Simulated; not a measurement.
# CdF2: one candidate structure, part 3 of 3

Where does CdF2 go from the start given, structure listed in a database for this formula (Pnma, No. 62)?

DFT PBE, scalar-relativistic, plane waves, PAW. Earlier steps stand in the parts before.

**4. The relaxation**

The input, input.yaml:

```yaml
crystal:
  lattice:
    - [5.8795935869, 0.0, 0.0]
    - [0.0, 3.6780820409, 0.0]
    - [0.0, 0.0, 7.162471937]
  atoms:
    - { symbol: Cd, position: [0.7431801883, 0.25, 0.0977802125] }
    - { symbol: Cd, position: [0.2431801883, 0.25, 0.4022197875] }
    - { symbol: Cd, position: [0.2568198117, 0.75, 0.9022197875] }
    - { symbol: Cd, position: [0.7568198117, 0.75, 0.5977802125] }
    - { symbol: F, position: [0.6355060945, 0.25, 0.4109943627] }
    - { symbol: F, position: [0.1355060945, 0.25, 0.0890056373] }
    - { symbol: F, position: [0.3644939055, 0.75, 0.5890056373] }
    - { symbol: F, position: [0.8644939055, 0.75, 0.9109943627] }
    - { symbol: F, position: [0.5004659178, 0.25, 0.8460586673] }
    - { symbol: F, position: [0.0004659178, 0.25, 0.6539413327] }
    - { symbol: F, position: [0.4995340822, 0.75, 0.1539413327] }
    - { symbol: F, position: [0.9995340822, 0.75, 0.3460586673] }
basis:
  ecutwfc: 420
kpoints:
  mp_grid: { grid: [4, 6, 4] }
hamiltonian:
  xc: pbe
scf:
  occupations: { method: gaussian, width: 0.02 }
output:
  forces: true
  stress: true
  eigenvalues: true
  write_density: true
  write_potential: true
  elf: true
  volumetric_format: npy
relax:
  adjacent_minimum: "off"
  f_tol: 0.01
  max_steps: 80
  cell: { stress_tol: 0.05 }
```

Started as:

```console
dft run input.yaml --threads 1 --pin off --max-ram 2560MiB --backend cpu --events-out ev --progress --plain --runs-dir out
```

Output:

```text
Warning: RAYON_NUM_THREADS=1 ignored (pool sized by the plan → 1); use --threads N
Engine: dft, aarch64-unknown-linux-gnu
Pseudopotentials: kind: paw
Pseudopotential: Cd, paw, valence charge 20, recommended cutoff 420 eV (normal), Cd.paw
Pseudopotential: F, paw, valence charge 7, recommended cutoff 420 eV (normal), F.paw
Functional definition: PBE
  parameter kappa = 0.804
  parameter beta = 0.06672455060314922
  exchange = pbe_x(kappa = kappa, mu = beta*pi^2/3)
  correlation = pbe_c(beta = beta)
Crystal: 12 atoms, lattice volume = 154.893 Å³
Basis set: ecut = 420 eV, 3025 PW (Γ), exchange–correlation on 80×50×96 points (8 copies of the dense FFT grid, shifted against one another)
Bands: 82, of which v1, the nominal top of the filled ones, is band 68 counted from 1 (67 counted from 0)
Symmetry: 8 space group operations
Space group: Pnma (ITA 62), of the structure as read, at distance tolerance 5.4e-5 Å
k-points: 36 of 96
Non-local potential: Cd, projectors of the file, l = 0: 3, l = 1: 2, l = 2: 2, l = 3: 1
Non-local potential: F, projectors of the file, l = 0: 2, l = 1: 2, l = 2: 1
PAW form: soft (Blöchl's): semilocal exchange-correlation on the pseudo side does not see the compensation charge
PAW one-centre angular grid: Cd, 590 points (default); XC on 64 Gauss nodes
PAW one-centre angular grid: F, 110 points (default); XC on 64 Gauss nodes
Initial density: superposition of atomic densities (neutral atoms: chi_scale 0, normalization atom), corrected by the library's trained network
Initial wavefunctions: pseudopotential atomic-orbital guess
Functional: x = pbe(κ = 0.804, μ = 0.2195149727645171), c = pbe(β = 0.06672455060314922)
SCF iter   1: F=—  HF=-39488.121275 eV  |F-HF|=—  |Δ(HF+E_count)|=         —  Δρ=1.68e-3  dr2=2.75e-3  ethr=1.77e-3  ⟨swp⟩=5.2  Hψ=9799  notcnv=0  defer=67
preconditioner: auto → Resta (q_TF=auto, 2.670 Å⁻¹)  ε∞=4.7  [insulator: Δε(μ)=2.805 eV  Ē_g=15.770 eV  σ=0.020 eV  W_gap=1.00  n_scr=44 (ndim 8)  ℏωp=30.4 eV  f_vac=0.061  D(μ)=0.00/eV (n_scr^D=0)  ε∞_Penn≈4.7]
SCF iter   2: F=—  HF=-39488.123515 eV  |F-HF|=—  |Δ(HF+E_count)|=   2.24e-3  Δρ=8.38e-4  dr2=4.31e-4  ethr=2.02e-6  ⟨swp⟩=2.0  Hψ=5441  notcnv=0  defer=346
SCF iter   3: F=—  HF=-39488.123871 eV  |F-HF|=—  |Δ(HF+E_count)|=   3.55e-4  Δρ=3.73e-4  dr2=1.40e-4  ethr=3.17e-7  ⟨swp⟩=2.0  Hψ=4316  notcnv=0  defer=346
SCF iter   4: F=—  HF=-39488.123975 eV  |F-HF|=—  |Δ(HF+E_count)|=   1.04e-4  Δρ=1.04e-4  dr2=1.69e-5  ethr=1.03e-7  ⟨swp⟩=2.0  Hψ=3478  notcnv=0  defer=346
SCF iter   5: F=—  HF=-39488.123173 eV  |F-HF|=—  |Δ(HF+E_count)|=   8.02e-4  Δρ=4.33e-5  dr2=2.02e-6  ethr=1.24e-8  ⟨swp⟩=2.0  Hψ=4470  notcnv=0  defer=346
SCF iter   6: F=—  HF=-39488.123176 eV  |F-HF|=—  |Δ(HF+E_count)|=   2.56e-6  Δρ=1.06e-5  dr2=1.05e-7  ethr=1.48e-9  ⟨swp⟩=2.0  Hψ=4230  notcnv=0  defer=346
SCF iter   7: F=-39488.123176 eV  HF=-39488.123176 eV  |F-HF|=5.63e-9  |Δ(HF+E_count)|=   5.60e-8  Δρ=2.48e-6  dr2=8.03e-9  ethr=7.35e-11  ⟨swp⟩=11.6  Hψ=18368  notcnv=0
SCF 1 converged in 7 iterations: F = -39488.123176 eV  dr2 = 8.03e-9
relax step   1: F+E_penalty+E_count = -39488.12317570 eV  Δ(F+E_penalty+E_count) = +0.000e0 eV  max|allowed force component| = 1.474e-2 eV/Å  Δτ_max = 0.0000 Å  P = +0.122 GPa  Ω = 154.893 Å³  (7 SCF iters, dr2 threshold 1.00e-7 eV, accepted)
[... from here on, the SCF cycles and remarks between the steps are left out ...]
relax step   2: F+E_penalty+E_count = -39488.12216388 eV  Δ(F+E_penalty+E_count) = +1.012e-3 eV  max|allowed force component| = 1.099e-2 eV/Å  Δτ_max = 0.0038 Å  P = -0.031 GPa  Ω = 155.231 Å³  energy of the carried Pulay correction = -1.402e-3 eV  (6 SCF iters, dr2 threshold 9.44e-8 eV, accepted)
relax step   3: F+E_penalty+E_count = -39488.12200248 eV  Δ(F+E_penalty+E_count) = +1.614e-4 eV  max|allowed force component| = 8.487e-3 eV/Å  Δτ_max = 0.0024 Å  P = -0.030 GPa  Ω = 155.333 Å³  energy of the carried Pulay correction = -1.826e-3 eV  (5 SCF iters, dr2 threshold 3.99e-8 eV, accepted)
relax step   4: F+E_penalty+E_count = -39488.12095811 eV  Δ(F+E_penalty+E_count) = +1.044e-3 eV  max|allowed force component| = 6.209e-3 eV/Å  Δτ_max = 0.0098 Å  P = -0.045 GPa  Ω = 155.706 Å³  energy of the carried Pulay correction = -3.371e-3 eV  (7 SCF iters, dr2 threshold 2.30e-8 eV, accepted)
relax step   5: F+E_penalty+E_count = -39488.12094403 eV  Δ(F+E_penalty+E_count) = +1.408e-5 eV  max|allowed force component| = 1.418e-3 eV/Å  Δτ_max = 0.0046 Å  P = +0.009 GPa  Ω = 155.727 Å³  energy of the carried Pulay correction = -3.456e-3 eV  (6 SCF iters, dr2 threshold 1.01e-8 eV, accepted)
relax step   6: F+E_penalty+E_count = -39488.12434200 eV  Δ(F+E_penalty+E_count) = -3.398e-3 eV  max|allowed force component| = 1.549e-3 eV/Å  Δτ_max = 0.0000 Å  P = +0.053 GPa  Ω = 155.727 Å³  stress off target by 9.53e-2 GPa  SCF on the basis re-selected at this cell (its energy is not comparable with the rows above)  (6 SCF iters)
relax step   7: F+E_penalty+E_count = -39488.12361483 eV  Δ(F+E_penalty+E_count) = +7.272e-4 eV  max|allowed force component| = 7.265e-4 eV/Å  Δτ_max = 0.0032 Å  P = +0.005 GPa  Ω = 155.919 Å³  energy of the carried Pulay correction = -8.178e-4 eV  (6 SCF iters, dr2 threshold 2.27e-8 eV, accepted)
relax step   8: F+E_penalty+E_count = -39488.12452215 eV  Δ(F+E_penalty+E_count) = -9.073e-4 eV  max|allowed force component| = 6.751e-4 eV/Å  Δτ_max = 0.0000 Å  P = +0.010 GPa  Ω = 155.919 Å³  stress off target by 2.11e-2 GPa  SCF on the basis re-selected at this cell (its energy is not comparable with the rows above)  (6 SCF iters)
basis re-selected at this cell: Δ(F+E_penalty+E_count) = -9.073e-4 eV, ΔP = +0.005 GPa vs the last step (what re-selecting the basis moved, of the pressure what is left beyond the Pulay correction that the steps carried, after the strain that the cell walked since its last selection, with what the two solves' SCF thresholds leave and, on support functions, any second-order correction that the steps lacked; it is no measure of the basis error at this ecutwfc). This SCF's stress stands 2.11e-2 GPa from its target on what of the cell is left free (relax.cell.stress_tol is 5.00e-2 GPa) and its largest allowed force component is 6.75e-4 eV/Å (relax.f_tol is 1.00e-2 eV/Å): within both
SCF converged after 6 iterations
Free energy (F): -39488.124522 eV
Harris-Foulkes:  -39488.124522 eV  (|F-HF|=5.82e-11)
Internal energy: -39488.124522 eV  (E = F + TS)
E sigma→0 (E₀):  -39488.124522 eV
Fermi energy:    7.687678 eV
--- Per-component energies (eV) ---
  E_band       = -1928.081678
  E_kinetic    = 3667.637944
  E_local      = -16424.554339  (includes V_loc(G=0)·N_el)
  E_nonlocal   = 735.257742
  E_hartree    = 7249.855344
  E_xc         = -1339.202227
  E_vxc        = -1696.422902  (∫ρ·V_xc dr)
  E_paw        = -17949.899276  (= ΣΔE_a)
  E_vpaw       = -2709.727416  (= ΣTr[D̂ρ^β])
  E_aug_tail   = 0.016490  (compensation charges beyond the density's cutoff)
  E_ewald      = -15427.236198
  E_smearing   = -0.000000  (= −TS)
  E_closure    = -0.000000  (closes the sum)
  Σ components = -39488.124522   (vs F -39488.124522, Δ=0.00e0)
--- Forces (eV/Å), atoms counted from 1 ---
  atom   1  Cd     0.00027591    -0.00000000    -0.00023894
  atom   2  Cd     0.00027591    -0.00000000     0.00023894
  atom   3  Cd    -0.00027591     0.00000000     0.00023894
  atom   4  Cd    -0.00027591     0.00000000    -0.00023894
  atom   5  F     -0.00020631    -0.00000000    -0.00014648
  atom   6  F     -0.00020631    -0.00000000     0.00014648
  atom   7  F      0.00020631     0.00000000     0.00014648
  atom   8  F      0.00020631     0.00000000    -0.00014648
  atom   9  F     -0.00021606     0.00000000     0.00067514
  atom  10  F     -0.00021606     0.00000000    -0.00067514
  atom  11  F      0.00021606    -0.00000000    -0.00067514
  atom  12  F      0.00021606    -0.00000000     0.00067514
  max |Σ_I F_I| component: 4.34e-19 eV/Å
--- Stress (GPa, compression-positive) ---
       -0.005394       0.000000       0.000000
        0.000000       0.013287      -0.000000
        0.000000      -0.000000       0.021084
  P = ⅓ Tr σ = 0.0097 GPa (0.097 kbar)
--- Band table (eV; the first three rows and the last of 36) ---
  k-point 0: bands = ["-92.1923", "-92.1923", "-92.1922", "-92.1922", "-53.3028", "-53.3024", "-53.3019", "-53.3012", "-53.2973", "-53.2971", "-53.2966", "-53.2966", "-53.2844", "-53.2834", "-53.2829", "-53.2824", "-14.1752", "-13.9285", "-13.7056", "-13.6892", "-13.4607", "-13.3261", "-13.2497", "-13.2055", "1.0150", "1.0675", "1.0936", "1.1354", "1.2236", "1.3059", "1.3582", "1.4520", "1.5454", "1.6222", "1.6526", "1.6548", "1.7120", "1.7283", "1.7600", "1.8091", "1.8764", "1.8992", "1.9050", "1.9364", "3.1681", "3.3040", "3.3681", "3.9365", "4.3317", "4.4340", "4.6437", "4.8073", "4.8197", "5.0623", "5.1972", "5.6364", "5.6544", "5.7276", "5.7378", "5.7659", "5.8238", "5.8337", "5.8877", "5.9933", "6.0419", "6.1036", "6.1344", "6.2270", "9.0943", "12.7486", "12.8841", "13.4854", "15.6179", "16.2667", "17.2461", "17.6895", "18.3235", "19.1539", "19.7768", "20.0344", "20.2685", "20.2714"]
[... 3 lines left out ...]
--- Relaxed structure (6 steps of the walk, 6 accepted, 2 SCFs on fresh bases) ---
  F+E_penalty+E_count = -39488.12452215 eV   max|allowed force component| = 6.751e-4 eV/Å   (the final SCF, on the basis selected at the relaxed cell)
  cell:  # Å, volume = 155.9193 Å³
    - [5.86410020017918, -4.249980901926424e-34, -4.217035313539398e-34]
    - [-2.658649479510263e-34, 3.69153780066641, 1.8917667301491002e-18]
    - [-5.137157295677833e-34, 3.6839107897461865e-18, 7.202632450710202]
  atoms:
    - { symbol: Cd, position: [0.7426755027715909, 0.25, 0.09606534830680218] }
    - { symbol: Cd, position: [0.24267550277159072, 0.25, 0.40393465169319787] }
    - { symbol: Cd, position: [0.2573244972284092, 0.7500000000000001, 0.903934651693198] }
    - { symbol: Cd, position: [0.757324497228409, 0.7500000000000001, 0.5960653483068021] }
    - { symbol: F, position: [0.6338773047459181, 0.25, 0.40918592990828684] }
    - { symbol: F, position: [0.13387730474591827, 0.25, 0.09081407009171315] }
    - { symbol: F, position: [0.3661226952540818, 0.7500000000000001, 0.5908140700917132] }
    - { symbol: F, position: [0.8661226952540818, 0.7500000000000001, 0.909185929908287] }
    - { symbol: F, position: [0.497352520169641, 0.25, 0.847962520928291] }
    - { symbol: F, position: [-0.0026474798303590223, 0.25, 0.6520374790717091] }
    - { symbol: F, position: [0.502647479830359, 0.7500000000000001, 0.15203747907170903] }
    - { symbol: F, position: [1.0026474798303588, 0.7500000000000001, 0.347962520928291] }
```

Wall time 3.6 min (1 thread of Arm Neoverse V2, shared host); peak memory 0.61 GiB.

Relaxation path:

```csv
step,energy from step 1 (eV/cell),largest force component (eV/Å),pressure (GPa),volume (Å³)
1,0.0000,0.0147,0.12,154.89
2,0.0010,0.0110,-0.03,155.23
3,0.0012,0.0085,-0.03,155.33
4,0.0022,0.0062,-0.05,155.71
5,0.0022,0.0014,0.01,155.73
6,-0.0012,0.0015,0.05,155.73
7,-0.0004,0.0007,0.00,155.92
8,-0.0013,0.0007,0.01,155.92
```

Step 1 is the start. Steps 6, 8 each repeat the geometry before them on a plane-wave basis chosen anew, so the energy can jump there without any move.

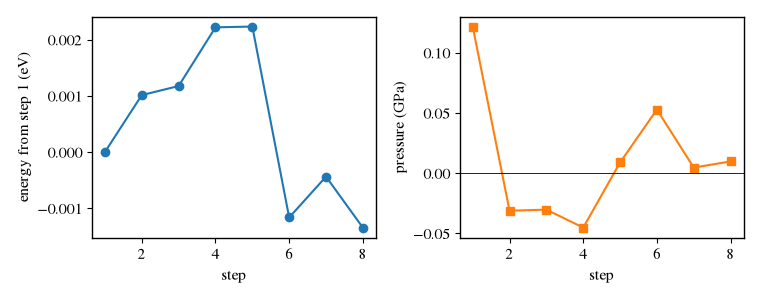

Energy and pressure along the relaxation.

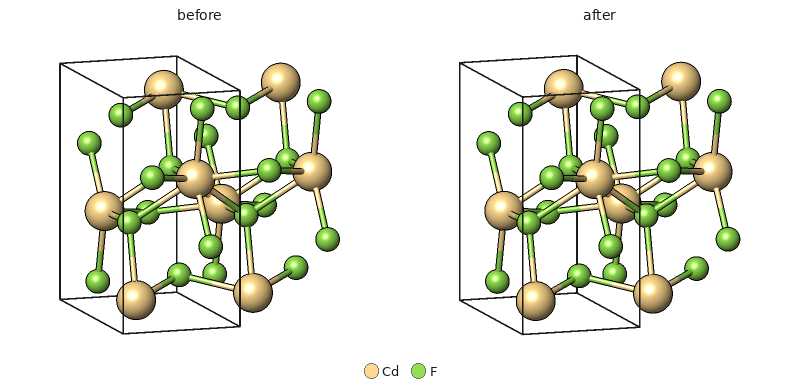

The structure before (left) and after (right) the relaxation, drawn at the same scale. The change is too small to see at this scale.

|  | before | after | change |
| --- | --- | --- | --- |
| a (Å) | 5.880 | 5.864 | -0.3 % |
| b (Å) | 3.678 | 3.692 | +0.4 % |
| c (Å) | 7.162 | 7.203 | +0.6 % |
| volume (Å³/atom) | 12.91 | 12.99 | +0.7 % |
| shortest distance (Å) | 2.299 | 2.294 | -0.2 % |
| space group (0.01 Å) | Pnma | Pnma | same |

The run keeps the 8 symmetry operations of the start, so it could not have lowered the symmetry.

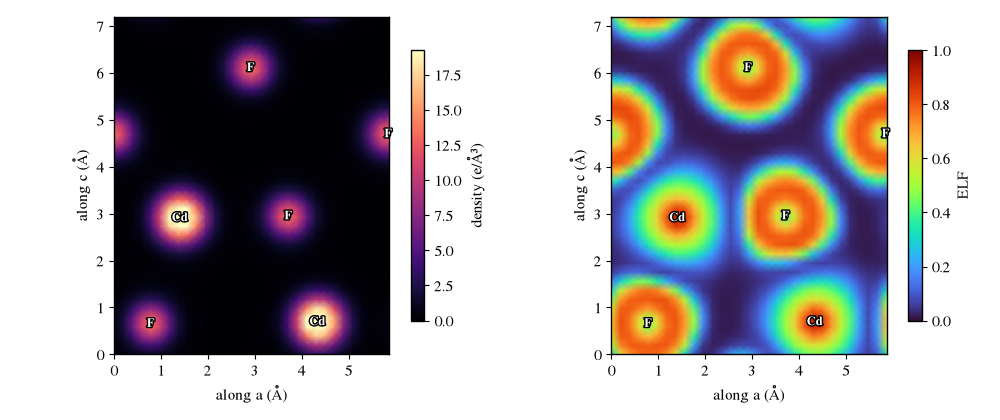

Density (left) and ELF (right) in a lattice plane of the grid's cell (edges 5.86 and 7.20 Å, at 0.250 of the third edge), which holds Cd and F. Only atoms in the plane are labelled; the density scale stops at 19.24 e/Å³. Both are smooth fields of the valence electrons: close to the nuclei they are not physical.

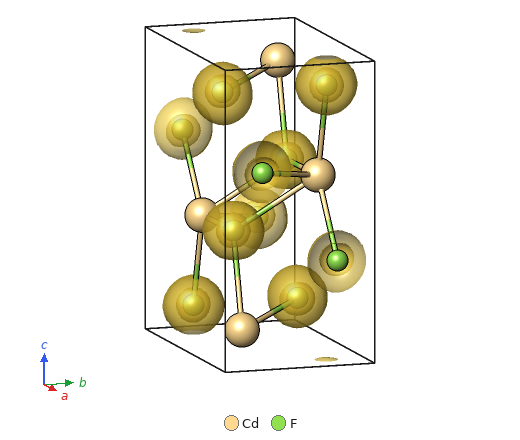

Surface of ELF = 0.77, drawn in one cell.

Maxima of ELF outside the ion cores: 0.83 in the shell around F, 0.6 Å from F.

**5. Results**

What follows sums up all 3 parts. Changes of volume or cell count from the first structure of part 1.

Formation energies count from the elements, computed with the same settings in runs not shown here.

| quantity | value |
| --- | --- |
| cell | a = 5.864 Å, b = 3.692 Å, c = 7.203 Å, α = 90.00°, β = 90.00°, γ = 90.00° |
| space group | Pnma (No. 62) |
| volume | 12.99 Å³/atom |
| gap on the mesh | 2.81 eV |
| formation energy from the elements | -2.131 eV/atom |

**Reading.** The space group stayed Pnma, and from the first guess the volume went from 12.05 to 12.99 Å³/atom. With -2.13 eV/atom it lies under the elements, which doesn't yet make it stable against other compounds of them.
